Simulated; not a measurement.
# Tc of NbB2 (P6/mmm) from its phonons, part 2 of 2

Each step names its level of theory.

So far, log mean phonon energy ħω_log (meV): step 2 (resistivity: the database cell, unrelaxed) 25.1.

## (3) Coupling and resistivity: PseudoDojo files

Another set of potentials is tried, at its own relaxed cell, which can differ from that of the runs before.

This step: DFT PBEsol, scalar-relativistic, plane waves, PseudoDojo norm-conserving pseudopotentials.

The input, input.yaml:

```yaml
crystal:
  lattice:
    - [3.0944498677, 0.0, 0.0]
    - [-1.5472249338, 2.6798721962, 0.0]
    - [0.0, 0.0, 3.2968258518]
  atoms:
    - { symbol: Nb, position: [0.0, 0.0, 0.0] }
    - { symbol: B, position: [0.3333333333, 0.6666666667, 0.5] }
    - { symbol: B, position: [0.6666666667, 0.3333333333, 0.5] }
kpoints:
  mp_grid: { grid: [9, 9, 6] }
hamiltonian:
  xc: pbesol
  pseudopotentials: { kind: nc, accuracy: standard }
scf:
  occupations: { method: methfessel_paxton, width: 0.2 }
output:
  eigenvalues: true
phonons:
  method: dfpt
  qmesh: [3, 3, 2]
  temperatures: { t_max: 1000, t_step: 50 }
  qpath:
    path:
      - [[0.0, 0.0, 0.0], [0.5, 0.0, 0.0], [0.33333333, 0.33333333, 0.0], [0.0, 0.0, 0.0], [0.0, 0.0, 0.5], [0.5, 0.0, 0.5], [0.33333333, 0.33333333, 0.5], [0.0, 0.0, 0.5]]
      - [[0.5, 0.0, 0.5], [0.5, 0.0, 0.0]]
      - [[0.33333333, 0.33333333, 0.5], [0.33333333, 0.33333333, 0.0]]
    npoints: 10
  electrical_resistivity:
    mesh: [12, 12, 12]
    temperatures: [20.0, 50.0, 80.0, 100.0, 150.0, 200.0, 273.0, 300.0, 400.0, 500.0, 600.0, 800.0]
  superconductivity: { mesh: [12, 12, 12], eliashberg_equations: false }
```

Command:

```sh
$ dft run input.yaml --threads 8 --pin off --max-ram 16384MiB --backend cpu --events-out ev --progress --plain --runs-dir out
```

Numbers of over 12 decimals in the logs are rounded to 6 here.

The log of the run:

```text
[...]
Crystal: 3 atoms, lattice volume = 27.340 Å³
Basis set: ecut = 1115.666836 eV, 2291 PW (Γ), exchange–correlation on 72×72×72 points (8 copies of the dense FFT grid, shifted against one another)
Bands: 14, of which v1, the nominal top of the filled ones, is band 10 counted from 1 (9 counted from 0)
Symmetry: 24 space group operations
k-points: 48 of 486
[...]
SCF iter   1: F=—  HF=-1858.637758 eV  |F-HF|=—  |Δ(HF+E_count)|=         —  Δρ=1.31e-1  dr2=8.87e0  ethr=3.10e-3  ⟨swp⟩=6.0  Hψ=4008  notcnv=0
[...]
SCF iter   9: F=-1856.116312 eV  HF=-1856.116312 eV  |F-HF|=3.18e-12  |Δ(HF+E_count)|=  3.45e-10  S|Δr|=    0.00e0  Δρ=2.85e-7  dr2=7.32e-12  ethr=1.00e-12  ⟨swp⟩=10.1  Hψ=5260  notcnv=0
SCF 1 converged in 9 iterations: F = -1856.116312 eV  dr2 = 7.32e-12
[...]
NSCF: frozen V_eff on 48 k-points
WARN: eigensolver did not converge in 6 slots of this pass, the one above among them; of largest residual over every band (k=4): 1 band(s) unlocked (lowest unlocked band 13, counted from 0; max residual 4.78e-4 eV among the unlocked bands, 4.78e-4 eV over every band); of lowest unlocked band (k=4): band 13
[...]
SCF iter   1: F=—  HF=-1858.637758 eV  |F-HF|=—  |Δ(HF+E_count)|=         —  Δρ=1.31e-1  dr2=8.87e0  ethr=3.10e-3  ⟨swp⟩=6.0  Hψ=4008  notcnv=0
[...]
SCF iter   9: F=-1856.116312 eV  HF=-1856.116312 eV  |F-HF|=2.96e-12  |Δ(HF+E_count)|=  3.45e-10  S|Δr|=    0.00e0  Δρ=2.85e-7  dr2=7.37e-12  ethr=1.00e-12  ⟨swp⟩=3.0  Hψ=2841  notcnv=0
SCF 2 converged in 9 iterations: F = -1856.116312 eV  dr2 = 7.37e-12
[...]
SCF converged after 9 iterations
[...]
Free energy (F): -1856.116312 eV
[...]
Internal energy: -1856.112427 eV  (E = F + TS)
E sigma→0 (E₀):  -1856.115341 eV
Entropy (-TS):   -0.003885 eV (-1.295 meV/atom)
Fermi energy:    18.721264 eV
[...]
--- Band table (eV; the first three rows and the last of 48) ---
  k-point 0: bands = [... 6 lower, 14.3583, 14.4021, 15.6149, 20.0322, 20.0322, 21.9594, 21.9594, 23.0455]
  k-point 1: bands = [... 6 lower, 14.6746, 14.6746, 16.7657, 18.7534, 18.7534, 21.0355, 21.0355, 23.0935]
  k-point 2: bands = [... 6 lower, 15.5989, 15.5989, 17.4081, 17.4081, 18.4558, 19.1302, 19.1302, 23.0277]
  k-point 47: bands = [... 6 lower, 12.5481, 14.3853, 14.3853, 21.0388, 23.4752, 23.4752, 23.9016, 23.9016]
[...]
ASR residual: 2.612e-4 → 0.000e0 eV/Å²; symmetrization residual: 3.449e-7 eV/Å²
  ASR residual per site (eV/Å²): 2.61e-4 7.27e-5 7.27e-5
  Γ frequencies (cm⁻¹): 0.00 0.00 0.00 363.16 363.16 476.81 528.27 705.84 705.84
--- Phonons (arbitrary-q DFPT): 6 irreducible q on the 3×3×2 mesh ---
[...]
interpolated dispersion: 93 rows × 9 modes
[...]
--- Electrical resistivity: potentials and phonons of a 3×3×2 supercell ---
[...]
at the Fermi level of each mesh (of a tensor a third of its trace):
[...]
12×12×12                     0.5125              7.7912    0.9243    0.8796          24.092
          6×6×6                     0.5580              7.0012    1.0833    1.0509          22.044
          3×3×3                     0.7138              6.5629    1.2260    1.2691          22.734
  resistivity on the deck's mesh, µΩ·cm:
[...]
20.00     3.7493e-3              no     4.3955e-3     4.3955e-3     2.4571e-3       2.4667e-2         5.0280e-3
     50.00     3.5349e-1              no     3.7892e-1     3.7892e-1     3.0263e-1       6.3332e-1         3.9736e-1
     80.00      1.4374e0              no      1.5250e0      1.5250e0      1.2622e0        1.9297e0          1.5423e0
    100.00      2.3730e0              no      2.5175e0      2.5175e0      2.0841e0        2.9429e0          2.5141e0
    150.00      4.9625e0              no      5.2749e0      5.2749e0      4.3375e0        5.6841e0          5.1794e0
    200.00      7.7499e0              no      8.2500e0      8.2500e0      6.7498e0        8.6103e0          8.0335e0
    273.00      1.1993e1              no      1.2787e1      1.2787e1      1.0406e1        1.3030e1          1.2372e1
    300.00      1.3578e1              no      1.4483e1      1.4483e1      1.1767e1        1.4676e1          1.3992e1
    400.00      1.9393e1              no      2.0713e1      2.0713e1      1.6754e1        2.0727e1          1.9944e1
    500.00      2.5066e1              no      2.6793e1      2.6793e1      2.1611e1        2.6667e1          2.5755e1
    600.00      3.0591e1              no      3.2715e1      3.2715e1      2.6343e1        3.2501e1          3.1419e1
    800.00      4.1269e1              no      4.4151e1      4.4151e1      3.5504e1        4.3956e1          4.2376e1
[...]
vibrations of 18 cells: unjudged by the run; compare a larger repeat
[...]
--- Superconductivity: potentials and phonons of a 3×3×2 supercell ---
[...]
mesh         λ    ħω_log (meV)  μ* declared at (meV)
       12×12×12    0.9243          24.092               39.405
          6×6×6    1.0833          22.044               37.433
          3×3×3    1.2260          22.734               33.320
  λ by the species' shares of the modes' patterns: Nb 0.7011, B 0.2232
[...]
0.08     19.003        20.454             -             -             -             -              -
      0.10     17.146        18.322             -             -             -             -              -
      0.12     15.336        16.286             -             -             -             -              -
      0.13     14.450        15.305             -             -             -             -              -
      0.14     13.580        14.347             -             -             -             -              -
      0.16     11.890        12.504             -             -             -             -              -
      0.20      8.746         9.131             -             -             -             -              -
[...]
vibrations of 18 cells: unjudged by the run; compare a larger repeat
[...]
```

Run time: 1.8 min. Hardware: 8 threads of Arm Neoverse V2, shared host; peak memory 1 GiB; 13 min of CPU time.

Numbers from this step:

| Item | Value |
| --- | --- |
| volume per atom | 9.113 Å³ |
| zero point energy | 0.2599 eV/cell |
| highest frequency, solved or plainly interpolated | 828.4 cm⁻¹ |
| Debye temperature (second moment) | 963 K |
| resistivity at 300 K | 13.58 μΩ cm, mean of the axes |
| coupling constant λ | 0.9243 |
| density of states at the Fermi level | 0.5125 states/eV a spin and cell |
| log mean phonon energy ħω_log | 24.09 meV |
| transport coupling constant λ_tr | 0.8478, 0.8478, 0.9433 (xx, yy, zz) |
| Drude plasma energy | 7.382, 7.382, 8.551 eV (xx, yy, zz) |
| resistivity times mean free path | 7.8, 7.8, 5.608 × 10⁻¹⁶ Ω m² (xx, yy, zz) |
| second-moment phonon energy ħω₂ | 39.41 meV |

Transition temperatures:

```
  μ*  McMillan Tc (K)  Allen–Dynes Tc (K)
0.08               19                20.5
 0.1             17.1                18.3
0.12             15.3                16.3
0.13             14.5                15.3
0.14             13.6                14.3
0.16             11.9                12.5
 0.2             8.75                9.13
```

## (4) Coupling and resistivity: finite displacements

Finite displacements in a supercell are the other road to force constants and couplings; here with the base functional.

This step: DFT PBEsol, scalar-relativistic, plane waves, PAW.

input.yaml, as its differences from that of step 3:

```diff
@@ -2,5 +2,5 @@
   lattice:
-    - [3.0944498677, 0.0, 0.0]
-    - [-1.5472249338, 2.6798721962, 0.0]
-    - [0.0, 0.0, 3.2968258518]
+    - [3.0924083099, 0.0, 0.0]
+    - [-1.546204155, 2.6781041553, 0.0]
+    - [0.0, 0.0, 3.2952782237]
   atoms:
@@ -13,3 +13,2 @@
   xc: pbesol
-  pseudopotentials: { kind: nc, accuracy: standard }
 scf:
@@ -19,4 +18,4 @@
 phonons:
-  method: dfpt
-  qmesh: [3, 3, 2]
+  method: fd
+  supercell: [3, 3, 2]
   temperatures: { t_max: 1000, t_step: 50 }
```

The log of the run:

```text
[...]
Crystal: 54 atoms, lattice volume = 491.235 Å³
Basis set: ecut = 420 eV, 9527 PW (Γ), exchange–correlation on 128×128×90 points (8 copies of the dense FFT grid, shifted against one another)
Bands: 252, of which v1, the nominal top of the filled ones, is band 171 counted from 1 (170 counted from 0)
Symmetry: 432 space group operations
k-points: 6 of 27
[...]
SCF iter   1: F=—  HF=-86456.332558 eV  |F-HF|=—  |Δ(HF+E_count)|=         —  Δρ=6.92e-8  dr2=9.77e-12  ethr=1.00e-12  ⟨swp⟩=3.0  Hψ=3630  notcnv=0  defer=3
[...]
SCF iter   2: F=-86456.332558 eV  HF=-86456.332558 eV  |F-HF|=2.91e-11  |Δ(HF+E_count)|=  2.91e-11  S|Δr|=    0.00e0  Δρ=3.67e-8  dr2=2.70e-12  ethr=1.00e-12  ⟨swp⟩=7.8  Hψ=4099  notcnv=0
SCF 1 converged in 2 iterations: F = -86456.332558 eV  dr2 = 2.70e-12
[...]
Symmetry: 2 space group operations
k-points: 10 of 27 (time reversal used)
iter 1 solved again at ethr=1.94e-8 eV; its pass at ethr=3.10e-3 eV (dr2=6.63e-5 eV) is discarded
[...]
SCF iter   7: F=-86456.332515 eV  HF=-86456.332515 eV  |F-HF|=0.00e0  |Δ(HF+E_count)|=    0.00e0  S|Δr|=    0.00e0  Δρ=1.91e-8  dr2=4.32e-12  ethr=1.00e-12  ⟨swp⟩=4.0  Hψ=8817  notcnv=0
SCF 2 converged in 7 iterations: F = -86456.332515 eV  dr2 = 4.32e-12
[...]
SCF iter   7: F=-86456.332510 eV  HF=-86456.332510 eV  |F-HF|=1.46e-11  |Δ(HF+E_count)|=    0.00e0  S|Δr|=    0.00e0  Δρ=3.93e-9  dr2=2.28e-13  ethr=1.00e-12  ⟨swp⟩=4.0  Hψ=7038  notcnv=0
SCF 3 converged in 7 iterations: F = -86456.332510 eV  dr2 = 2.28e-13
[...]
SCF iter   4: F=-86456.332511 eV  HF=-86456.332511 eV  |F-HF|=0.00e0  |Δ(HF+E_count)|=    0.00e0  S|Δr|=    0.00e0  Δρ=4.72e-8  dr2=5.90e-12  ethr=1.00e-12  ⟨swp⟩=4.2  Hψ=7070  notcnv=0
SCF 4 converged in 4 iterations: F = -86456.332511 eV  dr2 = 5.90e-12
[...]
Crystal: 3 atoms, lattice volume = 27.291 Å³
Basis set: ecut = 420 eV, 551 PW (Γ), exchange–correlation on 48×48×48 points (8 copies of the dense FFT grid, shifted against one another)
Bands: 14, of which v1, the nominal top of the filled ones, is band 10 counted from 1 (9 counted from 0)
Symmetry: 24 space group operations
k-points: 48 of 486
[...]
SCF iter   1: F=—  HF=-4803.132708 eV  |F-HF|=—  |Δ(HF+E_count)|=         —  Δρ=5.24e-3  dr2=1.15e-2  ethr=1.77e-3  ⟨swp⟩=5.1  Hψ=3381  notcnv=0
[...]
SCF iter   8: F=-4803.129587 eV  HF=-4803.129587 eV  |F-HF|=1.82e-12  |Δ(HF+E_count)|=  2.91e-11  S|Δr|=    0.00e0  Δρ=6.22e-8  dr2=3.51e-13  ethr=1.00e-12  ⟨swp⟩=2.0  Hψ=1321  notcnv=0
SCF 5 converged in 8 iterations: F = -4803.129587 eV  dr2 = 3.51e-13
[...]
SCF converged after 2 iterations
[...]
Free energy (F): -86456.332558 eV
[...]
Internal energy: -86456.261828 eV  (E = F + TS)
E sigma→0 (E₀):  -86456.314875 eV
Entropy (-TS):   -0.070730 eV (-1.310 meV/atom)
Fermi energy:    18.619662 eV
[...]
--- Band table (eV; the first three rows and the last of 6) ---
  k-point 0: bands = [... 167 lower, 18.6865, 18.6865, 19.2091, 19.2091, 19.2091, 19.2091, 19.2091, 19.2091, ... 77 higher]
  k-point 1: bands = [... 167 lower, 19.0270, 19.1791, 19.1791, 19.1791, 19.1791, 19.1791, 19.1791, 19.2606, ... 77 higher]
  k-point 2: bands = [... 167 lower, 18.4521, 18.5682, 18.5682, 18.7210, 18.7555, 19.0217, 19.0264, 19.0264, ... 77 higher]
  k-point 5: bands = [... 167 lower, 17.5565, 17.5850, 17.5850, 17.5850, 18.9002, 18.9002, 18.9002, 19.2818, ... 77 higher]
--- Phonons: 3 displaced members + reference (amplitude 0.0025 Å, Σ member SCF iterations 18) ---
  symmetry images taken by strict's conditions (phonons.symmetry_images: auto; settled by the scattering of the electrons by the phonons, which is asked for)
  ASR residual: 1.807e-4 → 0.000e0 eV/Å²; symmetrization residual: 7.946e-5 eV/Å²
  largest component of a force at the reference: 1.1e-17 eV/Å
  ASR residual per site (eV/Å²): 1.52e-4 1.81e-4 1.81e-4
  Γ frequencies (cm⁻¹): 0.00 0.00 0.00 363.77 363.77 476.04 527.99 701.10 701.10
[...]
--- Electrical resistivity: potentials and phonons of a 3×3×2 supercell ---
[...]
at the Fermi level of each mesh (of a tensor a third of its trace):
[...]
12×12×12                     0.5126              7.8012    0.9271    0.8818          24.165
          6×6×6                     0.5582              7.0128    1.0852    1.0521          22.142
          3×3×3                     0.7104              6.5739    1.2245    1.2660          22.778
  resistivity on the deck's mesh, µΩ·cm:
[...]
20.00     3.7179e-3              no     4.3570e-3     4.3570e-3     2.4397e-3       2.4337e-2         4.9729e-3
     50.00     3.5206e-1              no     3.7743e-1     3.7743e-1     3.0131e-1       6.3036e-1         3.9554e-1
     80.00      1.4329e0              no      1.5204e0      1.5204e0      1.2579e0        1.9229e0          1.5372e0
    100.00      2.3666e0              no      2.5110e0      2.5110e0      2.0778e0        2.9337e0          2.5070e0
    150.00      4.9525e0              no      5.2652e0      5.2652e0      4.3272e0        5.6705e0          5.1689e0
    200.00      7.7390e0              no      8.2399e0      8.2399e0      6.7372e0        8.5947e0          8.0222e0
    273.00      1.1984e1              no      1.2780e1      1.2780e1      1.0392e1        1.3014e1          1.2363e1
    300.00      1.3569e1              no      1.4477e1      1.4477e1      1.1753e1        1.4660e1          1.3984e1
    400.00      1.9389e1              no      2.0714e1      2.0714e1      1.6739e1        2.0711e1          1.9940e1
    500.00      2.5065e1              no      2.6799e1      2.6799e1      2.1596e1        2.6652e1          2.5755e1
    600.00      3.0592e1              no      3.2725e1      3.2725e1      2.6327e1        3.2485e1          3.1422e1
    800.00      4.1274e1              no      4.4168e1      4.4168e1      3.5485e1        4.3939e1          4.2384e1
[...]
vibrations of 18 cells: unjudged by the run; compare a larger repeat
[...]
--- Superconductivity: potentials and phonons of a 3×3×2 supercell ---
[...]
mesh         λ    ħω_log (meV)  μ* declared at (meV)
       12×12×12    0.9271          24.165               39.472
          6×6×6    1.0852          22.142               37.522
          3×3×3    1.2245          22.778               33.377
  λ by the species' shares of the modes' patterns: Nb 0.7018, B 0.2253
[...]
0.08     19.147        20.616             -             -             -             -              -
      0.10     17.284        18.474             -             -             -             -              -
      0.12     15.466        16.429             -             -             -             -              -
      0.13     14.577        15.443             -             -             -             -              -
      0.14     13.703        14.480             -             -             -             -              -
      0.16     12.005        12.628             -             -             -             -              -
      0.20      8.844         9.235             -             -             -             -              -
[...]
vibrations of 18 cells: unjudged by the run; compare a larger repeat
[...]
```

Wall time 67 s (8 threads); peak memory 4.7 GiB; 8.2 min of CPU time.

Numbers from this step:

| Item | Value |
| --- | --- |
| volume per atom | 9.097 Å³ |
| zero point energy | 0.2594 eV/cell |
| highest frequency, solved or plainly interpolated | 824.4 cm⁻¹ |
| Debye temperature (second moment) | 961 K |
| resistivity at 300 K | 13.57 μΩ cm, mean of the axes |
| coupling constant λ | 0.9271 |
| density of states at the Fermi level | 0.5126 states/eV a spin and cell |
| log mean phonon energy ħω_log | 24.16 meV |
| transport coupling constant λ_tr | 0.8499, 0.8499, 0.9457 (xx, yy, zz) |
| Drude plasma energy | 7.39, 7.39, 8.565 eV (xx, yy, zz) |
| resistivity times mean free path | 7.789, 7.789, 5.592 × 10⁻¹⁶ Ω m² (xx, yy, zz) |
| second-moment phonon energy ħω₂ | 39.47 meV |

Transition temperatures:

| μ* | McMillan Tc (K) | Allen–Dynes Tc (K) |
| --- | --- | --- |
| 0.08 | 19.1 | 20.6 |
| 0.1 | 17.3 | 18.5 |
| 0.12 | 15.5 | 16.4 |
| 0.13 | 14.6 | 15.4 |
| 0.14 | 13.7 | 14.5 |
| 0.16 | 12 | 12.6 |
| 0.2 | 8.84 | 9.24 |

The Eliashberg function α²F has structure finer than the step of the table below, so its rows give means over 5 meV, whole bins alone (the curve runs from 0.399 to 102 meV). Peaks (meV: height): α²F 17.2: 0.467, 20.4: 0.616, 29.1: 0.622, 61.9: 0.578, 65.9: 0.398, 96.2: 0.568; α²F tr 20.4: 0.538, 29.1: 0.707, 61.9: 0.664, 96.2: 0.583.

Eliashberg function α²F against phonon energy; means over each step:

| phonon energy (meV) | α²F | α²F tr |
| --- | --- | --- |
| 5 | 0.00609 | 0.00414 |
| 10 | 0.119 | 0.0962 |
| 15 | 0.253 | 0.233 |
| 20 | 0.432 | 0.399 |
| 25 | 0.301 | 0.279 |
| 30 | 0.235 | 0.264 |
| 35 | 0 | 0 |
| 40 | 0 | 0 |
| 45 | 0.00675 | 0.00290 |
| 50 | 0.0436 | 0.0367 |
| 55 | 0.0684 | 0.0696 |
| 60 | 0.281 | 0.317 |
| 65 | 0.350 | 0.373 |
| 70 | 0.130 | 0.136 |
| 75 | 0.0366 | 0.0345 |
| 80 | 0.0504 | 0.0527 |
| 85 | 0.0545 | 0.0619 |
| 90 | 0.112 | 0.106 |
| 95 | 0.374 | 0.382 |

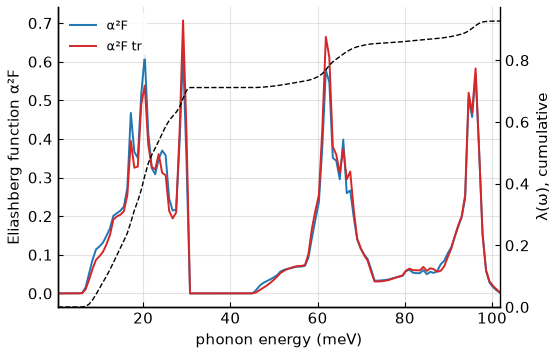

Eliashberg function α²F against phonon energy. The dashed line is the running λ.

The Eliashberg function α²F has structure finer than the step of the table below, so its rows give means over 5 meV, whole bins alone (the curve runs from 0.399 to 102 meV). Peaks (meV: height): α²F 17.2: 0.467, 20.4: 0.616, 29.1: 0.622, 61.9: 0.578, 65.9: 0.398, 96.2: 0.568; Nb 17.2: 0.460, 20.4: 0.600, 29.1: 0.607; B 61.9: 0.557, 65.9: 0.395, 96.2: 0.567.

Eliashberg function α²F against phonon energy; means over each step:

| phonon energy (meV) | α²F | Nb | B |
| --- | --- | --- | --- |
| 5 | 0.00609 | 0.00601 | 8.2e-5 |
| 10 | 0.119 | 0.117 | 0.00155 |
| 15 | 0.253 | 0.248 | 0.00523 |
| 20 | 0.432 | 0.422 | 0.0104 |
| 25 | 0.301 | 0.297 | 0.00449 |
| 30 | 0.235 | 0.230 | 0.00543 |
| 35 | 0 | 0 | 0 |
| 40 | 0 | 0 | 0 |
| 45 | 0.00675 | 0.00102 | 0.00574 |
| 50 | 0.0436 | 0.00358 | 0.0400 |
| 55 | 0.0684 | 0.00264 | 0.0657 |
| 60 | 0.281 | 0.00911 | 0.272 |
| 65 | 0.350 | 0.00716 | 0.343 |
| 70 | 0.130 | 7.2e-4 | 0.129 |
| 75 | 0.0366 | 2.4e-4 | 0.0363 |
| 80 | 0.0504 | 1.8e-4 | 0.0502 |
| 85 | 0.0545 | 1.2e-4 | 0.0543 |
| 90 | 0.112 | 2.2e-4 | 0.112 |
| 95 | 0.374 | 7.6e-4 | 0.373 |

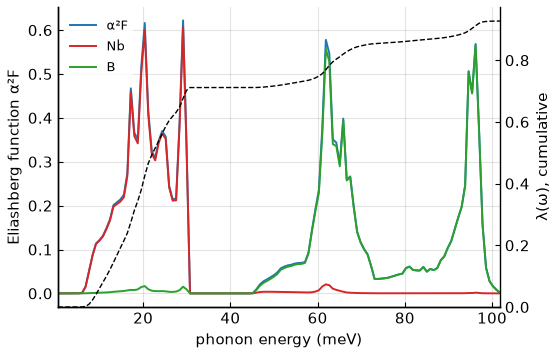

Eliashberg function α²F, plotted against phonon energy. The dashed line is the running λ.

## (5) Results

| Quantity | Value |
| --- | --- |
| meshes | supercell 3×3×2, k 9×9×6, scattering 12×12×12 |
| coupling constant λ | 0.927 |
| log mean phonon energy ħω_log | 24.2 meV |
| Allen–Dynes Tc at μ* = 0.1 | 18.5 K |
| Allen–Dynes Tc at μ* = 0.13 | 15.4 K |

In words: In the last run (PBEsol, finite displacements, supercell 3×3×2, k 9×9×6, scattering 12×12×12), with λ = 0.93 and ħω_log = 24.2 meV, Tc at μ* = 0.13 is 15 K by McMillan's formula and 15 K by Allen and Dynes's. Raising μ* from 0.10 to 0.16 lowers the Allen–Dynes value from 18 to 13 K. By the run's own test λ is not converged in the fine mesh: it moves by 17 % between the two finest. The run's transport test calls it not converged in the mesh; ρ(300 K) moves by 73 % in the component that moves most. These meshes are coarse. Over the runs, λ takes the values 0.854, 0.924 and 0.927, in the order shown. μ* is a typed number, phonons are harmonic, and spin fluctuations are left out; at μ* = 0.13 McMillan's formula turns 1 % in λ into about 1.9 % in Tc.

[Logs are printed without paths, hosts, clocks, repeated set-up lines and the standing remarks that a program may print on its own settings, such as how far it seeks lower states.]

[Hosts, paths, dates, database ids (printed as entryN), source tags and the programs' standing remarks are cut or masked in the printed files.]
